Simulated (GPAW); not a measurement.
Two runs on AlH3 (R-3c).

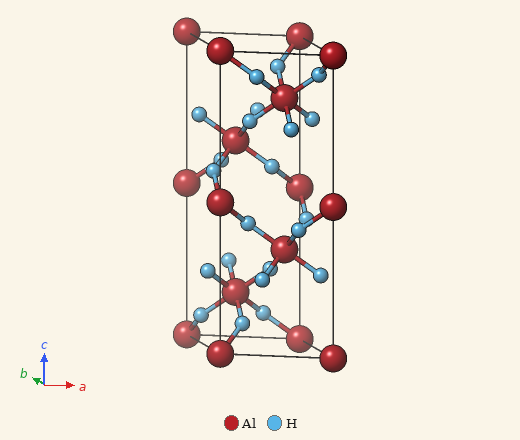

The structure (aluminium red, hydrogen blue). Bonds to atoms that aren't drawn are left out. Some periodic images of atoms are drawn too.

```xyz
8
Lattice="2.2247 1.2844 3.9346 -2.2247 1.2844 3.9346 0.0000 -2.5688 3.9346" Properties=species:S:1:pos:R:3 pbc="T T T"
Al    0.0000    0.0000    0.0000
Al    0.0000    0.0000    5.9019
H     0.5695    1.2844    6.8855
H    -1.3971   -0.1490    6.8855
H     0.8276   -1.1354    6.8855
H    -0.5695   -1.2844    4.9182
H     1.3971    0.1490    4.9182
H    -0.8276    1.1354    4.9182
```

The cell and positions come from the Crystallography Open Database and are kept as given unless a step says otherwise.

The first (GPAW, G0W0 on LDA, PAW, 4×4×4 mesh, 80 bands, screening to 65 eV, Godby-Needs plasmon pole) moved the gap on the mesh from 1.96 eV to 4.04 eV.

Q: What gap does the second give (GPAW, G0W0 on LDA, PAW, 4×4×4 mesh, 80 bands, screening to 65 eV, multipole)?

4.03 eV, that is −0.01 eV from the first. These two treatments agree here; that need not hold for other pole counts or grids.

These stock PAW sets were not made for GW.

In the G0W0 run levels were corrected at 2 k points alone, so a gap called «on the mesh» is the least over those, and an edge elsewhere would be missed.

Wall times in the study that this comes from, which may hold more runs than are used here (GPAW, LDA, AlH3, 8 atoms, k-mesh 4×4×4, cutoff 600 eV), all on 4 MPI ranks of Intel Xeon Platinum 8488C (Sapphire Rapids), shared host:

| run | bands | screening cutoff | frequencies | wall time |
| --- | --- | --- | --- | --- |
| states at fixed density | 90 | – | – | 21 s |
| G0W0 | 80 | 65 eV | plasmon pole | 40 s |
| G0W0 | 80 | 65 eV | – | 48 s |

Each time is that of one step. Some steps read the files of earlier runs, which need not all be listed here.

[Paths, hosts, dates, memory and timing lines, banners, echoed tables and standing remarks are left out of the program output.]

[Logs are printed without paths, hosts, clocks, repeated set-up lines and the standing remarks that a program may print on its own settings, such as how far it seeks lower states.]

[Runs of the session that timed out or met a known fault of the program may be left out.]

[Hosts, paths, dates, database ids (printed as entryN), source tags and the programs' standing remarks are cut or masked in the printed files.]
